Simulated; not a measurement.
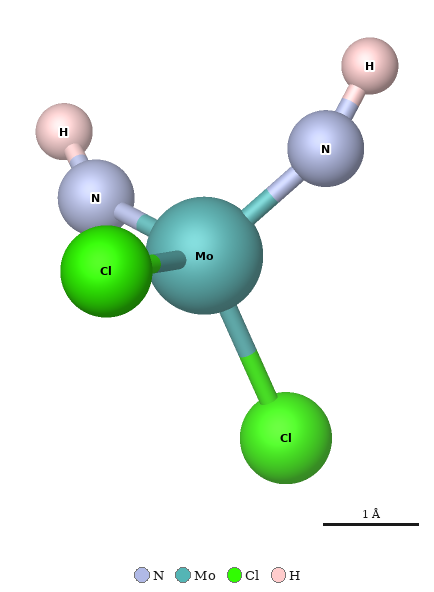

*The input geometry (ball-and-stick view, seen at a tilt). Sticks mark near contacts.*

Bond lengths as drawn: Cl–Mo 2.27 Å, H–N 1.01 Å and Mo–N 1.71 Å.

**Run report: MoN$_{2}$H$_{2}$Cl$_{2}$, molecular dynamics (part 1 of 3)**

- system: MoN$_{2}$H$_{2}$Cl$_{2}$
- method: RKS r2SCAN-d3bj/def2-SVP

The geometry comes from this level: PBE0-D4/def2-TZVP. Figures and captions count atoms from 1; the log counts them from 0 in places.

**Output**
```
Warning: the engine holds no damping parameters fitted to this dispersion correction and functional, so the run takes those fitted to r2scan beside the three-body term, which d3bj leaves out (hamiltonian.dispersion, under Limitations)
Functional definition: r2SCAN
  name "r2SCAN"
  cite "Furness, Kaplan, Ning, Perdew & Sun, J. Phys. Chem. Lett. 11, 8208 (2020) doi:10.1021/acs.jpclett.0c02405"
  cite "Furness, Kaplan, Ning, Perdew & Sun, J. Phys. Chem. Lett. 11, 9248 (2020) doi:10.1021/acs.jpclett.0c03077"
  parent r2scan
  parameter k0 = 0.174
  parameter k1 = 0.065
  parameter a1 = 4.9479
  exchange = r2scan_x(k0 = k0, k1 = k1, a1 = a1)
  correlation = r2scan_c
1153 factors; their error is unknown
mean field evaluation 1: about -29888.5287 eV, gradient 9.1e1 eV
mean field evaluation 2: about -29678.3021 eV, gradient 2.6e2 eV
mean field evaluation 4: about -29901.0642 eV, gradient 4.2e1 eV
mean field evaluation 8: about -29905.5437 eV, gradient 4.6e-1 eV
mean field evaluation 16: about -29905.4883 eV, gradient 1.6e-3 eV
mean field -29905.48831917 eV, -1099.0064250616 hartree, gradient 9.4e-6 eV, S^2 0.000000; 0 other end points of the search recorded, 0 dependent functions left out
the calculation of the forces begins
reference -29905.48834395 eV, -1099.0064259720 hartree; 32, 32 occupied and 73, 73 virtual orbitals, 1153 factors
md step     0: t =     0.00 fs  T =   600.0 K  F+E_penalty+E_count = -29905.55727535 eV  E_kin = 0.542892 eV  (33 SCF iters)
these checks for a lower state are left out or cut short: starts, cluster_reference, orbital_swaps, neighbouring_geometries, increment
1153 factors; their error is unknown
mean field -29905.47961835 eV, -1099.0061053123 hartree, gradient 2.1e-5 eV, S^2 0.000000; 0 other end points of the search recorded, 0 dependent functions left out
the calculation of the forces begins
reference -29905.47964315 eV, -1099.0061062236 hartree; 32, 32 occupied and 73, 73 virtual orbitals, 1153 factors
md step     1: t =     0.50 fs  T =   522.8 K  F+E_penalty+E_count = -29905.54858727 eV  E_kin = 0.473067 eV  (36 SCF iters, 7 dispersion substeps)
[... from here on the SCF iterations and repeated set-up lines of each step are left out, up to the last step ...]
md step     2: t =     1.00 fs  T =   517.1 K  F+E_penalty+E_count = -29905.54005050 eV  E_kin = 0.467894 eV  (36 SCF iters, 7 dispersion substeps)
md step     3: t =     1.50 fs  T =   552.4 K  F+E_penalty+E_count = -29905.53174293 eV  E_kin = 0.499825 eV  (36 SCF iters, 7 dispersion substeps)
md step     4: t =     2.00 fs  T =   620.8 K  F+E_penalty+E_count = -29905.52455628 eV  E_kin = 0.561723 eV  (36 SCF iters, 7 dispersion substeps)
md step     5: t =     2.50 fs  T =   569.5 K  F+E_penalty+E_count = -29905.51816372 eV  E_kin = 0.515257 eV  (36 SCF iters, 7 dispersion substeps)
md step     6: t =     3.00 fs  T =   565.1 K  F+E_penalty+E_count = -29905.50879132 eV  E_kin = 0.511346 eV  (36 SCF iters, 7 dispersion substeps)
md step     7: t =     3.50 fs  T =   538.6 K  F+E_penalty+E_count = -29905.49499032 eV  E_kin = 0.487366 eV  (36 SCF iters, 7 dispersion substeps)
md step     8: t =     4.00 fs  T =   526.9 K  F+E_penalty+E_count = -29905.47815596 eV  E_kin = 0.476766 eV  (35 SCF iters, 7 dispersion substeps)
md step     9: t =     4.50 fs  T =   514.6 K  F+E_penalty+E_count = -29905.46186827 eV  E_kin = 0.465589 eV  (36 SCF iters, 7 dispersion substeps)
md step    10: t =     5.00 fs  T =   512.2 K  F+E_penalty+E_count = -29905.44917985 eV  E_kin = 0.463443 eV  (36 SCF iters, 7 dispersion substeps)
md step    11: t =     5.50 fs  T =   524.3 K  F+E_penalty+E_count = -29905.44071102 eV  E_kin = 0.474422 eV  (36 SCF iters, 7 dispersion substeps)
md step    12: t =     6.00 fs  T =   504.3 K  F+E_penalty+E_count = -29905.43361843 eV  E_kin = 0.456268 eV  (36 SCF iters, 7 dispersion substeps)
md step    13: t =     6.50 fs  T =   478.1 K  F+E_penalty+E_count = -29905.42420475 eV  E_kin = 0.432577 eV  (36 SCF iters, 7 dispersion substeps)
md step    14: t =     7.00 fs  T =   469.4 K  F+E_penalty+E_count = -29905.41244293 eV  E_kin = 0.424727 eV  (36 SCF iters, 7 dispersion substeps)
md step    15: t =     7.50 fs  T =   462.3 K  F+E_penalty+E_count = -29905.40132757 eV  E_kin = 0.418314 eV  (36 SCF iters, 7 dispersion substeps)
md step    16: t =     8.00 fs  T =   468.0 K  F+E_penalty+E_count = -29905.39398258 eV  E_kin = 0.423499 eV  (36 SCF iters, 7 dispersion substeps)
md step    17: t =     8.50 fs  T =   467.7 K  F+E_penalty+E_count = -29905.39055522 eV  E_kin = 0.423215 eV  (36 SCF iters, 7 dispersion substeps)
md step    18: t =     9.00 fs  T =   476.2 K  F+E_penalty+E_count = -29905.39170562 eV  E_kin = 0.430861 eV  (34 SCF iters, 7 dispersion substeps)
md step    19: t =     9.50 fs  T =   496.4 K  F+E_penalty+E_count = -29905.39694066 eV  E_kin = 0.449127 eV  (36 SCF iters, 7 dispersion substeps)
md step    20: t =    10.00 fs  T =   517.0 K  F+E_penalty+E_count = -29905.40126295 eV  E_kin = 0.467748 eV  (36 SCF iters, 7 dispersion substeps)
md step    21: t =    10.50 fs  T =   550.6 K  F+E_penalty+E_count = -29905.40148797 eV  E_kin = 0.498165 eV  (36 SCF iters, 7 dispersion substeps)
md step    22: t =    11.00 fs  T =   559.5 K  F+E_penalty+E_count = -29905.39665950 eV  E_kin = 0.506208 eV  (36 SCF iters, 7 dispersion substeps)
md step    23: t =    11.50 fs  T =   590.9 K  F+E_penalty+E_count = -29905.38770681 eV  E_kin = 0.534659 eV  (36 SCF iters, 7 dispersion substeps)
md step    24: t =    12.00 fs  T =   593.2 K  F+E_penalty+E_count = -29905.37739969 eV  E_kin = 0.536709 eV  (36 SCF iters, 7 dispersion substeps)
md step    25: t =    12.50 fs  T =   615.8 K  F+E_penalty+E_count = -29905.36779598 eV  E_kin = 0.557211 eV  (36 SCF iters, 7 dispersion substeps)
md step    26: t =    13.00 fs  T =   627.9 K  F+E_penalty+E_count = -29905.36004792 eV  E_kin = 0.568110 eV  (36 SCF iters, 7 dispersion substeps)
md step    27: t =    13.50 fs  T =   627.2 K  F+E_penalty+E_count = -29905.35375685 eV  E_kin = 0.567545 eV  (36 SCF iters, 7 dispersion substeps)
md step    28: t =    14.00 fs  T =   637.8 K  F+E_penalty+E_count = -29905.34941810 eV  E_kin = 0.577051 eV  (36 SCF iters, 7 dispersion substeps)
md step    29: t =    14.50 fs  T =   635.2 K  F+E_penalty+E_count = -29905.34591782 eV  E_kin = 0.574709 eV  (37 SCF iters, 7 dispersion substeps)
md step    30: t =    15.00 fs  T =   641.0 K  F+E_penalty+E_count = -29905.33641310 eV  E_kin = 0.579989 eV  (37 SCF iters, 7 dispersion substeps)
md step    31: t =    15.50 fs  T =   612.1 K  F+E_penalty+E_count = -29905.31719081 eV  E_kin = 0.553836 eV  (37 SCF iters, 7 dispersion substeps)
md step    32: t =    16.00 fs  T =   595.6 K  F+E_penalty+E_count = -29905.29029428 eV  E_kin = 0.538897 eV  (37 SCF iters, 7 dispersion substeps)
md step    33: t =    16.50 fs  T =   557.3 K  F+E_penalty+E_count = -29905.25780206 eV  E_kin = 0.504214 eV  (37 SCF iters, 7 dispersion substeps)
md step    34: t =    17.00 fs  T =   507.7 K  F+E_penalty+E_count = -29905.22919164 eV  E_kin = 0.459394 eV  (37 SCF iters, 7 dispersion substeps)
md step    35: t =    17.50 fs  T =   486.3 K  F+E_penalty+E_count = -29905.21619566 eV  E_kin = 0.440004 eV  (38 SCF iters, 7 dispersion substeps)
md step    36: t =    18.00 fs  T =   520.0 K  F+E_penalty+E_count = -29905.21528940 eV  E_kin = 0.470468 eV  (38 SCF iters, 7 dispersion substeps)
md step    37: t =    18.50 fs  T =   528.2 K  F+E_penalty+E_count = -29905.21845773 eV  E_kin = 0.477928 eV  (35 SCF iters, 7 dispersion substeps)
md step    38: t =    19.00 fs  T =   541.4 K  F+E_penalty+E_count = -29905.21688234 eV  E_kin = 0.489835 eV  (38 SCF iters, 7 dispersion substeps)
md step    39: t =    19.50 fs  T =   477.8 K  F+E_penalty+E_count = -29905.20509008 eV  E_kin = 0.432336 eV  (38 SCF iters, 7 dispersion substeps)
md step    40: t =    20.00 fs  T =   492.7 K  F+E_penalty+E_count = -29905.18331349 eV  E_kin = 0.445832 eV  (38 SCF iters, 7 dispersion substeps)
md step    41: t =    20.50 fs  T =   464.6 K  F+E_penalty+E_count = -29905.15130034 eV  E_kin = 0.420424 eV  (38 SCF iters, 7 dispersion substeps)
md step    42: t =    21.00 fs  T =   508.4 K  F+E_penalty+E_count = -29905.11387318 eV  E_kin = 0.460019 eV  (38 SCF iters, 7 dispersion substeps)
md step    43: t =    21.50 fs  T =   450.1 K  F+E_penalty+E_count = -29905.08103121 eV  E_kin = 0.407253 eV  (38 SCF iters, 7 dispersion substeps)
md step    44: t =    22.00 fs  T =   410.7 K  F+E_penalty+E_count = -29905.06078885 eV  E_kin = 0.371629 eV  (38 SCF iters, 7 dispersion substeps)
md step    45: t =    22.50 fs  T =   377.6 K  F+E_penalty+E_count = -29905.05312798 eV  E_kin = 0.341698 eV  (37 SCF iters, 7 dispersion substeps)
md step    46: t =    23.00 fs  T =   368.9 K  F+E_penalty+E_count = -29905.05879908 eV  E_kin = 0.333785 eV  (38 SCF iters, 7 dispersion substeps)
md step    47: t =    23.50 fs  T =   423.7 K  F+E_penalty+E_count = -29905.07765427 eV  E_kin = 0.383367 eV  (38 SCF iters, 7 dispersion substeps)
md step    48: t =    24.00 fs  T =   460.7 K  F+E_penalty+E_count = -29905.10585055 eV  E_kin = 0.416821 eV  (38 SCF iters, 7 dispersion substeps)
md step    49: t =    24.50 fs  T =   459.4 K  F+E_penalty+E_count = -29905.13466355 eV  E_kin = 0.415655 eV  (38 SCF iters, 7 dispersion substeps)
these checks for a lower state are left out or cut short: starts, cluster_reference, orbital_swaps, neighbouring_geometries, increment
1153 factors; their error is unknown
mean field evaluation 416: about -29905.0869 eV, gradient 1.4e-5 eV
mean field -29905.08694067 eV, -1098.9916746735 hartree, gradient 1.4e-5 eV, S^2 0.000000; 0 other end points of the search recorded, 0 dependent functions left out
the calculation of the forces begins
reference -29905.08696514 eV, -1098.9916755728 hartree; 32, 32 occupied and 73, 73 virtual orbitals, 1153 factors
1153 factors; their error is unknown
mean field -29905.08694067 eV, -1098.9916746735 hartree, gradient 2.5e-5 eV, S^2 0.000000; 1 other end points of the search recorded, 0 dependent functions left out
the calculation of the forces begins
reference -29905.08696514 eV, -1098.9916755728 hartree; 32, 32 occupied and 73, 73 virtual orbitals, 1153 factors
md step    50: t =    25.00 fs  T =   488.7 K  F+E_penalty+E_count = -29905.15474205 eV  E_kin = 0.442200 eV  (35 SCF iters, 7 dispersion substeps)
```

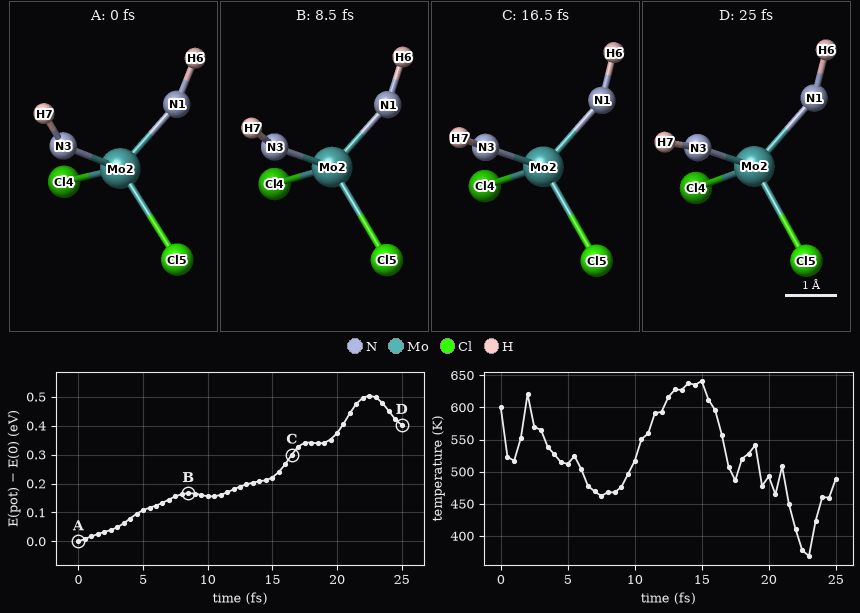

*Frames of the molecular dynamics (ball-and-stick, seen at a tilt) above the curves, on which the letters mark them.*

The trajectory kept here has 51 frames over 25 fs. The temperature starts at 600 K, ranges from 369 to 641 K and averages 520 K over the second half. The potential energy ends 0.403 eV above its first value. After an unweighted best fit of the last frame on the first, the root-mean-square displacement is 0.21 Å, and H7 has moved furthest (0.38 Å).

```
Total energy: -29905.15476652 eV, -1098.9941672275 hartree
Atom 0 at    -1.170930     0.636881     0.955909 Å, force     1.585656    -0.840323    -1.933516 eV/Å
Atom 1 at    -0.104142     0.053835    -0.402847 Å, force    -2.458985    -0.567801     1.699688 eV/Å
Atom 2 at     1.255839    -0.797785     0.204154 Å, force     0.602192    -0.246533    -0.205832 eV/Å
Atom 3 at    -1.388985    -1.371824    -1.881645 Å, force     0.860626     0.862868     1.078376 eV/Å
Atom 4 at     0.730975     1.774830    -1.576366 Å, force     0.124685     0.477974    -0.118782 eV/Å
Atom 5 at    -1.291699     0.618222     1.985568 Å, force     0.265566    -0.072961    -0.502985 eV/Å
Atom 6 at     2.158055    -1.236418     0.493674 Å, force    -0.979739     0.386776    -0.016950 eV/Å
Dipole moment:     0.453292    -0.110876     0.577319 e Å
```

**Trajectory as extended XYZ (Å, eV, eV/Å), 51 frames, from step=0 to step=50**
```
7
Properties=species:S:1:pos:R:3:forces:R:3 step=0 time_fs=0.0 energy=-29905.55727 temperature=600.0
N    -1.0571    0.5833    0.8377   -0.2172   0.1222   0.1311
Mo   -0.0897    0.0627   -0.4751   -0.0962   0.0706  -0.4559
N     1.2820   -0.7554    0.1407    0.2441  -0.1418  -0.0063
Cl   -1.3008   -1.4213   -1.6891   -0.1962  -0.2419  -0.1940
Cl    0.6349    1.9047   -1.5817    0.1185   0.2992  -0.1765
H    -1.2613    0.6701    1.8254   -0.1189   0.0560   0.4082
H     1.8530   -1.1121    0.8966    0.2659  -0.1643   0.2935
7
Properties=species:S:1:pos:R:3:forces:R:3 step=1 time_fs=0.5 energy=-29905.54859 temperature=522.8
N    -1.0564    0.5844    0.8354   -0.2682   0.1415   0.0128
Mo   -0.0897    0.0631   -0.4728   -0.0806   0.0000  -0.7041
N     1.2803   -0.7563    0.1407    0.1733  -0.0804  -0.1472
Cl   -1.3024   -1.4202   -1.6941   -0.1630  -0.1979  -0.1520
Cl    0.6368    1.9026   -1.5818    0.1204   0.3030  -0.1725
H    -1.2675    0.6625    1.8162   -0.1773   0.0881   0.6913
H     1.8627   -1.1070    0.8839    0.3955  -0.2545   0.4716
7
Properties=species:S:1:pos:R:3:forces:R:3 step=2 time_fs=1.0 energy=-29905.54005 temperature=517.1
N    -1.0555    0.5854    0.8330   -0.3575   0.1815   0.0463
Mo   -0.0897    0.0635   -0.4707   -0.0455  -0.0770  -0.9457
N     1.2791   -0.7570    0.1404    0.1455  -0.0509  -0.2225
Cl   -1.3041   -1.4191   -1.6987   -0.1323  -0.1574  -0.1126
Cl    0.6387    1.9005   -1.5822    0.1220   0.3080  -0.1691
H    -1.2748    0.6556    1.8097   -0.2052   0.1042   0.8272
H     1.8749   -1.1033    0.8709    0.4729  -0.3084   0.5764
7
Properties=species:S:1:pos:R:3:forces:R:3 step=3 time_fs=1.5 energy=-29905.53174 temperature=552.4
N    -1.0543    0.5863    0.8301   -0.5033   0.2454   0.2722
Mo   -0.0897    0.0639   -0.4685    0.0023  -0.1577  -1.2192
N     1.2781   -0.7573    0.1398    0.1397  -0.0371  -0.2698
Cl   -1.3059   -1.4179   -1.7034   -0.1030  -0.1190  -0.0741
Cl    0.6405    1.8984   -1.5827    0.1232   0.3130  -0.1655
H    -1.2825    0.6495    1.8059   -0.1963   0.1075   0.7981
H     1.8879   -1.0986    0.8578    0.5373  -0.3520   0.6584
7
Properties=species:S:1:pos:R:3:forces:R:3 step=4 time_fs=2.0 energy=-29905.52456 temperature=620.8
N    -1.0528    0.5871    0.8270   -0.7007   0.3256   0.6550
Mo   -0.0898    0.0644   -0.4662    0.0664  -0.2462  -1.5204
N     1.2771   -0.7576    0.1391    0.2052  -0.0653  -0.2323
Cl   -1.3078   -1.4165   -1.7083   -0.0736  -0.0804  -0.0346
Cl    0.6425    1.8963   -1.5833    0.1238   0.3182  -0.1614
H    -1.2914    0.6432    1.8043   -0.1539   0.1039   0.6360
H     1.9017   -1.0942    0.8465    0.5329  -0.3559   0.6578
7
Properties=species:S:1:pos:R:3:forces:R:3 step=5 time_fs=2.5 energy=-29905.51816 temperature=569.5
N    -1.0510    0.5877    0.8240   -0.9371   0.4140   1.1460
Mo   -0.0898    0.0649   -0.4639    0.1369  -0.3363  -1.8228
N     1.2762   -0.7579    0.1383    0.3831  -0.1530  -0.0792
Cl   -1.3096   -1.4152   -1.7131   -0.0454  -0.0429   0.0042
Cl    0.6449    1.8941   -1.5838    0.1242   0.3238  -0.1575
H    -1.3014    0.6372    1.8049   -0.0798   0.0964   0.3699
H     1.9176   -1.0914    0.8369    0.4181  -0.3021   0.5395
```

Time and hardware: the run behind this (7 atoms in its input) needed 4 min of wall time on 4 threads of Arm Neoverse N1. Command: `dft run in.yaml --threads 4 --pin off --events-out ev --progress --plain --max-ram 10444MiB`. The host was shared, and the program was a development build.
